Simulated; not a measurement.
**C₃H₂Cl₂: reading failed and doubtful runs**

3 inputs were typed for C₃H₂Cl₂. Each is run as it stands; the log then has to tell whether the result can be used.

Computed with an electronic-structure code, Gaussian basis. Level: the settings change from run to run.

### 1 The relaxed structure

The geometry comes from an earlier relaxation with PBE0-D4 in a triple-zeta def2 set; it is a stationary point, not always the lowest conformer.

7 atoms, charge 0, spin multiplicity 1.

Atoms are counted from 1 here; the program's logs count them from 0.

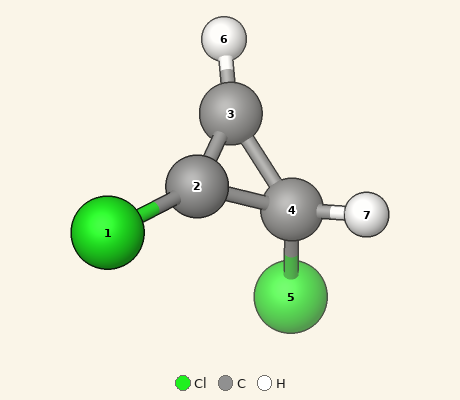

The geometry (chlorine green, carbon grey, hydrogen white); atoms are numbered from 1 in the order of the file.

### 2 Try 1

Input file in.yaml:

```yaml
crystal:
  periodic: [false, false, false]
  atoms:
    - {symbol: Cl, position_ang: [-1.904349, -1.542642, -0.332803]}
    - {symbol: C, position_ang: [-0.532647, -0.645677, -0.010441]}
    - {symbol: C, position_ang: [0.459662, -0.356346, 0.768586]}
    - {symbol: C, position_ang: [0.309395, 0.449457, -0.466126]}
    - {symbol: Cl, position_ang: [-0.285164, 2.137589, -0.366867]}
    - {symbol: H, position_ang: [1.027011, -0.487624, 1.673362]}
    - {symbol: H, position_ang: [0.987291, 0.377142, -1.311410]}
basis:
  gaussian: {orbitals: pcseg-2, final_grid: {core_spheres: 8, valence_spheres: 7, degree: 23}}
hamiltonian: {xc: {name: HF}}
correlation: {active_space: {window: {electrons: 3, orbitals: 2}}}
accuracy: high
```

Launch:

```bash
dft run in.yaml --threads 2 --pin off --events-out ev --progress --plain --max-ram 4352MiB
```

Output:

```text
Functional definition: HF
  name "HF"
  cite "Fock, Z. Phys. 61, 126 (1930) doi:10.1007/BF01340294"
  parent pbe
  exchange = exact_x
  correlation = 0
3212 factors; integrals over basis functions are off by at most 5.9e-9 eV
mean field evaluation 1: about -28126.6242 eV, gradient 2.7e1 eV
mean field evaluation 2: about -28126.8845 eV, gradient 2.7e1 eV
mean field evaluation 4: about -28129.0533 eV, gradient 4.0e0 eV
mean field evaluation 8: about -28129.1179 eV, gradient 3.6e-1 eV
mean field evaluation 16: about -28129.1190 eV, gradient 1.3e-8 eV
mean field -28129.11895367 eV, -1033.7260549456 hartree, gradient 3.0e-8 eV, S^2 0.000000; 0 other end points of the search recorded, 0 dependent functions left out
reference -28129.11895367 eV, -1033.7260549456 hartree; 27, 27 occupied and 159, 159 virtual orbitals, 3212 factors
Error: 3 electrons in 2 orbitals form no window around the highest filled level of the reference
```

Wall time 9.5 s (2 threads of Arm Neoverse V1, shared host); peak memory 0.87 GiB.

Diagnosis: The run stopped with an error. The active space doesn't fit the electrons. Cure: choose a window whose electrons and orbitals fit the reference.

### 3 Try 2

Input file in.yaml:

```yaml
crystal:
  periodic: [true, true, true]
  atoms:
    - {symbol: Cl, position_ang: [-1.904349, -1.542642, -0.332803]}
    - {symbol: C, position_ang: [-0.532647, -0.645677, -0.010441]}
    - {symbol: C, position_ang: [0.459662, -0.356346, 0.768586]}
    - {symbol: C, position_ang: [0.309395, 0.449457, -0.466126]}
    - {symbol: Cl, position_ang: [-0.285164, 2.137589, -0.366867]}
    - {symbol: H, position_ang: [1.027011, -0.487624, 1.673362]}
    - {symbol: H, position_ang: [0.987291, 0.377142, -1.311410]}
basis:
  gaussian: {orbitals: def2-SVPD}
hamiltonian: {xc: {name: CAM-B3LYP}}
output: {forces: true}
```

Launched as before.

Output:

```text
Error: YAML parse error: error: line 2 column 3: crystal: missing field `lattice` (a structure is typed as `lattice` and `atoms`, a molecule's as `atoms` in Å alone, or read from a run's directory, `checkpoint`)
 --> <input>:2:3
  |
1 | crystal:
2 |   periodic: [true, true, true]
  |   ^ crystal: missing field `lattice` (a structure is typed as `lattice` and `atoms`, a molecule's as `atoms` in Å alone, or read from a run's directory, `checkpoint`)
3 |   atoms:
4 |     - {symbol: Cl, position_ang: [-1.904349, -1.542642, -0.332803]}
  |
```

Run time: 0.05 s. Hardware: 2 threads of Arm Neoverse V1, shared host.

What is wrong: Refused before any calculation. The molecule is marked periodic without a cell. To mend it, set periodic to false, or give a lattice.

### 4 Try 3

Input file in.yaml:

```yaml
crystal:
  periodic: [true, true, true]
  atoms:
    - {symbol: Cl, position_ang: [-1.904349, -1.542642, -0.332803]}
    - {symbol: C, position_ang: [-0.532647, -0.645677, -0.010441]}
    - {symbol: C, position_ang: [0.459662, -0.356346, 0.768586]}
    - {symbol: C, position_ang: [0.309395, 0.449457, -0.466126]}
    - {symbol: Cl, position_ang: [-0.285164, 2.137589, -0.366867]}
    - {symbol: H, position_ang: [1.027011, -0.487624, 1.673362]}
    - {symbol: H, position_ang: [0.987291, 0.377142, -1.311410]}
basis:
  gaussian: {orbitals: def2-mTZVPP}
total_charge: 1
magnetization: {spin_polarized: true, initial_magnetization: 1}
hamiltonian: {xc: {name: B3LYP5}}
output: {forces: true}
```

The command is unchanged.

Output:

```text
Error: YAML parse error: error: line 2 column 3: crystal: missing field `lattice` (a structure is typed as `lattice` and `atoms`, a molecule's as `atoms` in Å alone, or read from a run's directory, `checkpoint`)
 --> <input>:2:3
  |
1 | crystal:
2 |   periodic: [true, true, true]
  |   ^ crystal: missing field `lattice` (a structure is typed as `lattice` and `atoms`, a molecule's as `atoms` in Å alone, or read from a run's directory, `checkpoint`)
3 |   atoms:
4 |     - {symbol: Cl, position_ang: [-1.904349, -1.542642, -0.332803]}
  |
```

It took 0.05 s on 2 threads of Arm Neoverse V1, shared host.

What is wrong: Refused before any calculation. The molecule is marked periodic without a cell. It also asks for charge 1 and multiplicity 2, another species or state than the molecule above. Fix: set periodic to false, or give a lattice, and set charge and spin to those of the species named.

### 5 How the tries ended

| try | level | ended | cause | time |
| --- | --- | --- | --- | --- |
| 1 | HF/pcseg-2 | stopped by an error | the active space doesn't fit the electrons | 9.5 s |
| 2 | CAM-B3LYP/def2-SVPD | refused | the molecule is marked periodic without a cell | 0.05 s |
| 3 | B3LYP5/def2-mTZVPP | refused | the molecule is marked periodic without a cell | 0.05 s |

In words: 1 stopped by an error, 2 refused. A refusal costs next to no computing time.
